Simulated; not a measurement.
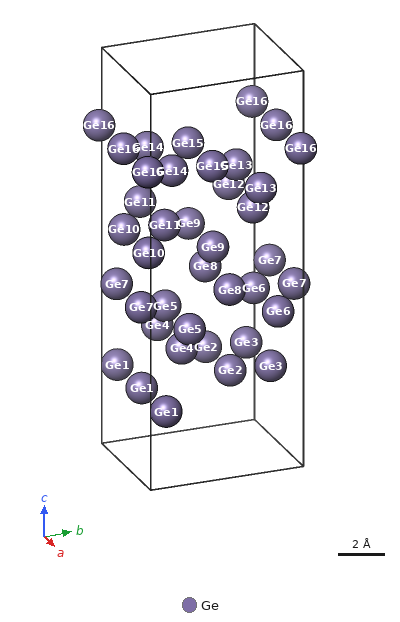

The structure as given in the input (spheres-only view of the 2 × 1 repeat of the cell, with the vacuum cut short, seen slightly off an axis; atoms are numbered from 1 in the order of the input). An atom can appear more than once, as a periodic image.

Geometry relaxation, with input and output: Ge (part 1 of 3)

- system: Ge (slab, 16 atoms in the cell)
- method: DFT PBE, scalar-relativistic, plane waves, PAW, no spin polarisation

The structure derives from a Materials Project entry. The input holds or restrains some coordinates. Forces given for the steps count only the free coordinates. It belongs to a series of runs on one base structure; here: clean surface, atoms relaxed. Figures and captions count atoms from 1; the log counts them from 0 in places.

### Input
```yaml
crystal:
  lattice:
    - [3.99758584, 0.0, 0.0]
    - [-1.99879292, 7.45233579, 0.0]
    - [0.0, 0.0, 27.8554614648]
  atoms:
    - { symbol: Ge, position: [0.04727349, 0.09454697, 0.3051466231] }
    - { symbol: Ge, position: [0.31525767, 0.63051534, 0.3234899188] }
    - { symbol: Ge, position: [0.90055257, 0.80110512, 0.3463307279] }
    - { symbol: Ge, position: [0.16853674, 0.33707349, 0.3646740236] }
    - { symbol: Ge, position: [0.65517861, 0.3103572, 0.4152064075] }
    - { symbol: Ge, position: [0.92316278, 0.84632557, 0.4335497032] }
    - { symbol: Ge, position: [0.50845768, 0.01691535, 0.4563905124] }
    - { symbol: Ge, position: [0.77644186, 0.55288372, 0.474733808] }
    - { symbol: Ge, position: [0.26308372, 0.52616743, 0.525266192] }
    - { symbol: Ge, position: [0.5310679, 0.0621358, 0.5436094876] }
    - { symbol: Ge, position: [0.1163628, 0.23272558, 0.5664502968] }
    - { symbol: Ge, position: [0.38434697, 0.76869395, 0.5847935925] }
    - { symbol: Ge, position: [0.87098884, 0.74197766, 0.6353259764] }
    - { symbol: Ge, position: [0.13897301, 0.27794603, 0.6536692721] }
    - { symbol: Ge, position: [0.72426791, 0.44853581, 0.6765100812] }
    - { symbol: Ge, position: [0.99225209, 0.98450418, 0.6948533769] }
basis:
  ecutwfc: 420.0
  fft_grid_basis: typed
kpoints:
  mp_grid: { grid: [7, 4, 1] }
hamiltonian:
  xc: pbe
  pseudopotentials: { kind: paw }
scf:
  occupations: { method: gaussian, width: 0.1 }
output:
  forces: true
  eigenvalues: true
efield:
  axis: 3
  dipole_correction: true
  ramp_width: 0.04
relax:
  adjacent_minimum: "off"
  f_tol: 0.04
  max_steps: 40
  constraints: [{ sites: [0, 1, 2, 3, 4, 5, 6, 7] }]
```

Machine: 4 threads of Arm Neoverse V2, 24 GiB of memory available, shared host.

Launched with:
```bash
dft run input.yaml --threads 4 --pin off --max-ram 8847MiB --backend cpu --events-out ev --progress --plain --runs-dir out
```

### Log
```
Warning: crystal.symmetry: narrowed to the stabiliser of the k-point mesh — unitary ops 2 → 1; excluded 1 operation that carries a point of the 7×4×1 mesh (shift [0, 0, 0]) off the mesh (the run samples exactly the mesh kpoints.mp_grid names, as under crystal.symmetry.detect: false, and its converged state has the mesh's symmetry, not the crystal's; ε∞, the Born charges and the force constants of a linear response (`dielectric:` by the response, `phonons.method: dfpt`) are averaged over those of the crystal's operations that the state keeps within a tolerance, where `mesh_tensors`, `unaveraged_element` or `gamma_mean_max_change_ev_ang2` stands beside them; a row that `dielectric.field_direction` solves alone is averaged likewise, with nothing beside; a Γ-centred mesh of equal divisions is mapped onto itself by every operation and keeps the whole group, as does a half-shifted one under kpoints.further_shifts: images)
Engine: dft, aarch64-unknown-linux-gnu
Pseudopotentials: kind: paw
Pseudopotential: Ge, paw, valence charge 14, recommended cutoff 420 eV (normal), Ge.paw
Functional definition: PBE
  parameter kappa = 0.804
  parameter beta = 0.06672455060314922
  exchange = pbe_x(kappa = kappa, mu = beta*pi^2/3)
  correlation = pbe_c(beta = beta)
Crystal: 16 atoms, lattice volume = 829.852 Å³
Basis set: ecut = 420 eV, 16203 PW (Γ), exchange–correlation on 54×108×384 points (8 copies of the dense FFT grid, shifted against one another)
Bands: 135, of which v1, the nominal top of the filled ones, is band 112 counted from 1 (111 counted from 0)
Symmetry: 1 space group operations
k-points: 15 of 28 (time reversal used)
Non-local potential: Ge, projectors of the file, l = 0: 2, l = 1: 2, l = 2: 3, l = 3: 1
PAW form: soft (Blöchl's): semilocal exchange-correlation on the pseudo side does not see the compensation charge
PAW one-centre angular grid: Ge, 590 points (default); XC on 64 Gauss nodes
Initial density: superposition of atomic densities (neutral atoms: chi_scale 0, normalization atom), corrected by the library's trained network
Initial wavefunctions: pseudopotential atomic-orbital guess
Functional: x = pbe(κ = 0.804, μ = 0.2195149727645171), c = pbe(β = 0.06672455060314922)
SCF iter   1: F=—  HF=-68714.844707 eV  |F-HF|=—  |Δ(HF+E_count)|=         —  Δρ=2.78e-3  dr2=2.30e-1  ethr=1.77e-3  p=0.000 e·Å  D=8.95e-14 V/Å  ΔV_dip=-0.00 eV  dr2_dipole=3.35e-10  V_vac-E_F(+/−)=4.73/4.73 eV  ⟨swp⟩=5.9  Hψ=7245  notcnv=0  defer=69
efield: sawtooth ramp at fractional position 0.9800 (placed from the atoms, in the widest stretch of the axis that holds none; the zero of the levels goes with the place), width 0.0400; the density the first Hamiltonian is built on has a dipole p = 0.000 e·Å; the dipole correction subtracts the counter field D = 8.95e-14 V/Å, which shifts the + side's vacuum level by -0.00 eV against the − side's; the planar-averaged density in the ramp window peaks in size at 1.1e-5 e/Å³
preconditioner: auto → LDOS  [insulator: Δε(μ)=0.116 eV  Ē_g=22.025 eV  σ=0.100 eV  W_gap=0.58  n_scr=158 (ndim 8)  ℏωp=19.3 eV  f_vac=0.525  D(μ)=5.03/eV (n_scr^D=18)  ε∞_Penn≈1.8  β→1.0]
SCF iter   2: F=—  HF=-68714.818431 eV  |F-HF|=—  |Δ(HF+E_count)|=   2.63e-2  Δρ=1.33e-3  dr2=8.24e-2  ethr=1.03e-4  p=0.000 e·Å  D=2.89e-6 V/Å  ΔV_dip=-0.00 eV  dr2_dipole=1.50e-7  V_vac-E_F(+/−)=4.83/4.83 eV  ⟨swp⟩=2.0  Hψ=2783  notcnv=0  defer=216
SCF iter   3: F=—  HF=-68714.807587 eV  |F-HF|=—  |Δ(HF+E_count)|=   1.08e-2  Δρ=4.21e-4  dr2=4.95e-3  ethr=3.68e-5  p=0.000 e·Å  D=5.04e-7 V/Å  ΔV_dip=-0.00 eV  dr2_dipole=3.55e-10  V_vac-E_F(+/−)=4.81/4.81 eV  ⟨swp⟩=2.0  Hψ=2208  notcnv=0  defer=216
SCF iter   4: F=—  HF=-68714.807227 eV  |F-HF|=—  |Δ(HF+E_count)|=   3.60e-4  Δρ=1.42e-4  dr2=5.73e-4  ethr=2.21e-6  p=0.000 e·Å  D=9.29e-7 V/Å  ΔV_dip=-0.00 eV  dr2_dipole=1.17e-8  V_vac-E_F(+/−)=4.81/4.81 eV  ⟨swp⟩=2.0  Hψ=2505  notcnv=0  defer=142
SCF iter   5: F=—  HF=-68714.807170 eV  |F-HF|=—  |Δ(HF+E_count)|=   5.67e-5  Δρ=5.72e-5  dr2=1.24e-4  ethr=2.56e-7  p=0.000 e·Å  D=2.28e-7 V/Å  ΔV_dip=-0.00 eV  dr2_dipole=3.48e-10  V_vac-E_F(+/−)=4.81/4.81 eV  ⟨swp⟩=2.1  Hψ=2967  notcnv=0  defer=106
SCF iter   6: F=-68714.807163 eV  HF=-68714.807164 eV  |F-HF|=9.53e-7  |Δ(HF+E_count)|=   6.49e-6  Δρ=1.67e-5  dr2=5.33e-6  ethr=1.79e-8  p=-0.000 e·Å  D=-4.05e-9 V/Å  ΔV_dip=0.00 eV  dr2_dipole=9.04e-11  V_vac-E_F(+/−)=4.81/4.81 eV  ⟨swp⟩=11.3  Hψ=9593  notcnv=0
SCF 1 converged in 6 iterations: F = -68714.807163 eV  dr2 = 5.33e-6
  greatest PAW one-centre occupation: 0.998 electrons in one spin orbital (limit 2), on the Ge atom at site 15 (counted from 0), in its partial waves of l = 2
relax step   1: F+E_penalty+E_count = -68714.80716303 eV  Δ(F+E_penalty+E_count) = +0.000e0 eV  max|allowed force component| = 6.800e-1 eV/Å  Δτ_max = 0.0000 Å  (6 SCF iters, dr2 threshold 4.00e-5 eV, accepted)
Initial density: handed on by an earlier stage of this run
Initial wavefunctions: those handed on with the density
iter 1 solved again at ethr=1.46e-4 eV; its pass at ethr=3.10e-3 eV (dr2=3.27e-1 eV) is discarded
SCF iter   1: F=—  HF=-68714.970860 eV  |F-HF|=—  |Δ(HF+E_count)|=         —  Δρ=2.88e-3  dr2=2.56e-1  ethr=1.46e-4  p=-0.000 e·Å  D=-1.46e-6 V/Å  ΔV_dip=0.00 eV  dr2_dipole=1.28e-1  V_vac-E_F(+/−)=4.78/4.78 eV  ⟨swp⟩=1.0  Hψ=5821  notcnv=0  defer=234
efield: sawtooth ramp at fractional position 0.9800 (handed on by an earlier solve), width 0.0400; the density the first Hamiltonian is built on has a dipole p = -0.000 e·Å; the dipole correction subtracts the counter field D = -1.46e-6 V/Å, which shifts the + side's vacuum level by +0.00 eV against the − side's; the planar-averaged density in the ramp window peaks in size at 3.8e-6 e/Å³
preconditioner: auto → LDOS  [insulator: Δε(μ)=0.137 eV  Ē_g=22.011 eV  σ=0.100 eV  W_gap=0.66  n_scr=158 (ndim 8)  ℏωp=19.3 eV  f_vac=0.522  D(μ)=5.07/eV (n_scr^D=18)  ε∞_Penn≈1.8  β→1.0]
SCF iter   2: F=—  HF=-68714.963838 eV  |F-HF|=—  |Δ(HF+E_count)|=   7.02e-3  Δρ=5.71e-4  dr2=2.19e-2  ethr=1.14e-4  p=0.013 e·Å  D=2.74e-3 V/Å  ΔV_dip=-0.08 eV  dr2_dipole=9.20e-3  V_vac-E_F(+/−)=4.75/4.82 eV  ⟨swp⟩=1.1  Hψ=1786  notcnv=0  defer=234
SCF iter   3: F=—  HF=-68714.962728 eV  |F-HF|=—  |Δ(HF+E_count)|=   1.11e-3  Δρ=2.92e-4  dr2=3.75e-3  ethr=9.76e-6  p=0.010 e·Å  D=2.15e-3 V/Å  ΔV_dip=-0.06 eV  dr2_dipole=1.59e-3  V_vac-E_F(+/−)=4.75/4.81 eV  ⟨swp⟩=2.0  Hψ=2736  notcnv=0  defer=234
SCF iter   4: F=—  HF=-68714.962414 eV  |F-HF|=—  |Δ(HF+E_count)|=   3.14e-4  Δρ=1.08e-4  dr2=6.19e-4  ethr=1.68e-6  p=0.010 e·Å  D=2.22e-3 V/Å  ΔV_dip=-0.06 eV  dr2_dipole=2.97e-4  V_vac-E_F(+/−)=4.75/4.81 eV  ⟨swp⟩=2.1  Hψ=2843  notcnv=0  defer=234
SCF iter   5: F=—  HF=-68714.962396 eV  |F-HF|=—  |Δ(HF+E_count)|=   1.77e-5  Δρ=3.94e-5  dr2=4.61e-5  ethr=2.76e-7  p=0.011 e·Å  D=2.32e-3 V/Å  ΔV_dip=-0.06 eV  dr2_dipole=1.40e-5  V_vac-E_F(+/−)=4.75/4.81 eV  ⟨swp⟩=2.0  Hψ=2690  notcnv=0  defer=234
SCF iter   6: F=-68714.962393 eV  HF=-68714.962394 eV  |F-HF|=1.15e-6  |Δ(HF+E_count)|=   2.53e-6  Δρ=1.17e-5  dr2=2.66e-6  ethr=1.29e-8  p=0.011 e·Å  D=2.33e-3 V/Å  ΔV_dip=-0.06 eV  dr2_dipole=1.73e-8  V_vac-E_F(+/−)=4.75/4.81 eV  ⟨swp⟩=12.1  Hψ=8545  notcnv=0
SCF 2 converged in 6 iterations: F = -68714.962393 eV  dr2 = 2.66e-6
relax step   2: F+E_penalty+E_count = -68714.96239278 eV  Δ(F+E_penalty+E_count) = -1.552e-1 eV  max|allowed force component| = 3.499e-1 eV/Å  Δτ_max = 0.1948 Å  (6 SCF iters, dr2 threshold 2.89e-5 eV, accepted)
SCF iter   1: F=—  HF=-68715.153292 eV  |F-HF|=—  |Δ(HF+E_count)|=         —  Δρ=4.31e-3  dr2=1.67e0  ethr=2.04e-3  p=0.011 e·Å  D=2.33e-3 V/Å  ΔV_dip=-0.06 eV  dr2_dipole=1.03e0  V_vac-E_F(+/−)=4.67/4.74 eV  ⟨swp⟩=3.3  Hψ=3710  notcnv=0  defer=201
efield: sawtooth ramp at fractional position 0.9800 (handed on by an earlier solve), width 0.0400; the density the first Hamiltonian is built on has a dipole p = 0.011 e·Å; the dipole correction subtracts the counter field D = 2.33e-3 V/Å, which shifts the + side's vacuum level by -0.06 eV against the − side's; the planar-averaged density in the ramp window peaks in size at 5.1e-6 e/Å³
preconditioner: auto → LDOS  [metal: Δε(μ)=0.070 eV  Ē_g=21.995 eV  σ=0.100 eV  W_gap=0.38  n_scr=158 (ndim 8)  ℏωp=19.3 eV  f_vac=0.521  D(μ)=4.47/eV (n_scr^D=18)  β→1.0]
SCF iter   2: F=—  HF=-68715.156815 eV  |F-HF|=—  |Δ(HF+E_count)|=   3.52e-3  Δρ=3.01e-3  dr2=2.25e0  ethr=7.45e-4  p=0.107 e·Å  D=2.32e-2 V/Å  ΔV_dip=-0.65 eV  dr2_dipole=1.46e0  V_vac-E_F(+/−)=4.28/4.93 eV  ⟨swp⟩=2.0  Hψ=2423  notcnv=0  defer=236
SCF iter   3: F=—  HF=-68715.095435 eV  |F-HF|=—  |Δ(HF+E_count)|=   6.14e-2  Δρ=5.72e-4  dr2=2.50e-2  ethr=7.45e-4  p=0.053 e·Å  D=1.16e-2 V/Å  ΔV_dip=-0.32 eV  dr2_dipole=1.25e-2  V_vac-E_F(+/−)=4.50/4.82 eV  ⟨swp⟩=2.0  Hψ=1885  notcnv=0  defer=236
SCF iter   4: F=—  HF=-68715.094970 eV  |F-HF|=—  |Δ(HF+E_count)|=   4.65e-4  Δρ=1.34e-4  dr2=1.31e-3  ethr=1.12e-5  p=0.057 e·Å  D=1.23e-2 V/Å  ΔV_dip=-0.34 eV  dr2_dipole=6.36e-4  V_vac-E_F(+/−)=4.48/4.83 eV  ⟨swp⟩=1.8  Hψ=2019  notcnv=0  defer=235
SCF iter   5: F=—  HF=-68715.094900 eV  |F-HF|=—  |Δ(HF+E_count)|=   7.00e-5  Δρ=5.16e-5  dr2=2.68e-4  ethr=5.87e-7  p=0.056 e·Å  D=1.23e-2 V/Å  ΔV_dip=-0.34 eV  dr2_dipole=1.63e-4  V_vac-E_F(+/−)=4.49/4.83 eV  ⟨swp⟩=2.1  Hψ=3677  notcnv=0  defer=221
SCF iter   6: F=—  HF=-68715.094899 eV  |F-HF|=—  |Δ(HF+E_count)|=   1.53e-6  Δρ=2.23e-5  dr2=1.25e-5  ethr=1.19e-7  p=0.055 e·Å  D=1.21e-2 V/Å  ΔV_dip=-0.34 eV  dr2_dipole=3.71e-6  V_vac-E_F(+/−)=4.49/4.83 eV  ⟨swp⟩=2.0  Hψ=1999  notcnv=0  defer=221
SCF iter   7: F=-68715.094894 eV  HF=-68715.094900 eV  |F-HF|=6.03e-6  |Δ(HF+E_count)|=   9.22e-7  Δρ=9.72e-6  dr2=4.88e-6  ethr=3.42e-9  p=0.055 e·Å  D=1.20e-2 V/Å  ΔV_dip=-0.33 eV  dr2_dipole=2.00e-6  V_vac-E_F(+/−)=4.49/4.83 eV  ⟨swp⟩=14.1  Hψ=8808  notcnv=0
SCF 3 converged in 7 iterations: F = -68715.094894 eV  dr2 = 4.88e-6
relax step   3: F+E_penalty+E_count = -68715.09489351 eV  Δ(F+E_penalty+E_count) = -1.325e-1 eV  max|allowed force component| = 2.180e-1 eV/Å  Δτ_max = 0.1951 Å  (7 SCF iters, dr2 threshold 7.65e-6 eV, accepted)
iter 1 solved again at ethr=2.62e-4 eV; its pass at ethr=3.10e-3 eV (dr2=5.86e-1 eV) is discarded
SCF iter   1: F=—  HF=-68715.159939 eV  |F-HF|=—  |Δ(HF+E_count)|=         —  Δρ=3.94e-3  dr2=4.71e-1  ethr=2.62e-4  p=0.055 e·Å  D=1.20e-2 V/Å  ΔV_dip=-0.33 eV  dr2_dipole=2.57e-1  V_vac-E_F(+/−)=4.46/4.80 eV  ⟨swp⟩=1.0  Hψ=5934  notcnv=0  defer=230
efield: sawtooth ramp at fractional position 0.9800 (handed on by an earlier solve), width 0.0400; the density the first Hamiltonian is built on has a dipole p = 0.055 e·Å; the dipole correction subtracts the counter field D = 1.20e-2 V/Å, which shifts the + side's vacuum level by -0.33 eV against the − side's; the planar-averaged density in the ramp window peaks in size at 3.9e-6 e/Å³
preconditioner: auto → LDOS  [metal: Δε(μ)=0.022 eV  Ē_g=21.970 eV  σ=0.100 eV  W_gap=0.12  n_scr=158 (ndim 8)  ℏωp=19.3 eV  f_vac=0.520  D(μ)=6.53/eV (n_scr^D=24)  β→1.0]
SCF iter   2: F=—  HF=-68715.144632 eV  |F-HF|=—  |Δ(HF+E_count)|=   1.53e-2  Δρ=1.26e-3  dr2=8.57e-2  ethr=2.10e-4  p=0.085 e·Å  D=1.86e-2 V/Å  ΔV_dip=-0.52 eV  dr2_dipole=4.57e-2  V_vac-E_F(+/−)=4.34/4.85 eV  ⟨swp⟩=2.0  Hψ=3565  notcnv=0  defer=230
SCF iter   3: F=—  HF=-68715.138152 eV  |F-HF|=—  |Δ(HF+E_count)|=   6.48e-3  Δρ=4.07e-4  dr2=2.64e-3  ethr=3.82e-5  p=0.075 e·Å  D=1.63e-2 V/Å  ΔV_dip=-0.45 eV  dr2_dipole=3.89e-4  V_vac-E_F(+/−)=4.39/4.84 eV  ⟨swp⟩=2.0  Hψ=3489  notcnv=0  defer=230
SCF iter   4: F=—  HF=-68715.137847 eV  |F-HF|=—  |Δ(HF+E_count)|=   3.05e-4  Δρ=1.27e-4  dr2=8.27e-4  ethr=1.18e-6  p=0.077 e·Å  D=1.67e-2 V/Å  ΔV_dip=-0.47 eV  dr2_dipole=2.16e-4  V_vac-E_F(+/−)=4.38/4.84 eV  ⟨swp⟩=2.0  Hψ=3710  notcnv=0  defer=230
SCF iter   5: F=—  HF=-68715.137811 eV  |F-HF|=—  |Δ(HF+E_count)|=   3.62e-5  Δρ=6.29e-5  dr2=2.00e-4  ethr=3.69e-7  p=0.076 e·Å  D=1.67e-2 V/Å  ΔV_dip=-0.46 eV  dr2_dipole=9.85e-5  V_vac-E_F(+/−)=4.38/4.84 eV  ⟨swp⟩=2.0  Hψ=3456  notcnv=0  defer=230
SCF iter   6: F=—  HF=-68715.137802 eV  |F-HF|=—  |Δ(HF+E_count)|=   9.75e-6  Δρ=1.97e-5  dr2=2.36e-5  ethr=8.91e-8  p=0.076 e·Å  D=1.66e-2 V/Å  ΔV_dip=-0.46 eV  dr2_dipole=8.67e-6  V_vac-E_F(+/−)=4.38/4.84 eV  ⟨swp⟩=2.0  Hψ=3457  notcnv=0  defer=230
SCF iter   7: F=-68715.137801 eV  HF=-68715.137801 eV  |F-HF|=1.76e-7  |Δ(HF+E_count)|=   2.79e-7  Δρ=6.41e-6  dr2=9.26e-7  ethr=5.62e-9  p=0.076 e·Å  D=1.66e-2 V/Å  ΔV_dip=-0.46 eV  dr2_dipole=1.74e-7  V_vac-E_F(+/−)=4.38/4.84 eV  ⟨swp⟩=13.8  Hψ=8813  notcnv=0
SCF 4 converged in 7 iterations: F = -68715.137801 eV  dr2 = 9.26e-7
relax step   4: F+E_penalty+E_count = -68715.13780105 eV  Δ(F+E_penalty+E_count) = -4.291e-2 eV  max|allowed force component| = 2.357e-1 eV/Å  Δτ_max = 0.1849 Å  (7 SCF iters, dr2 threshold 1.26e-5 eV, accepted)
```

The PBE relaxation behind this (16 atoms in its input) needed 6.5 min of wall time on 4 threads of Arm Neoverse V2. The machine was shared, and the program was a development build.
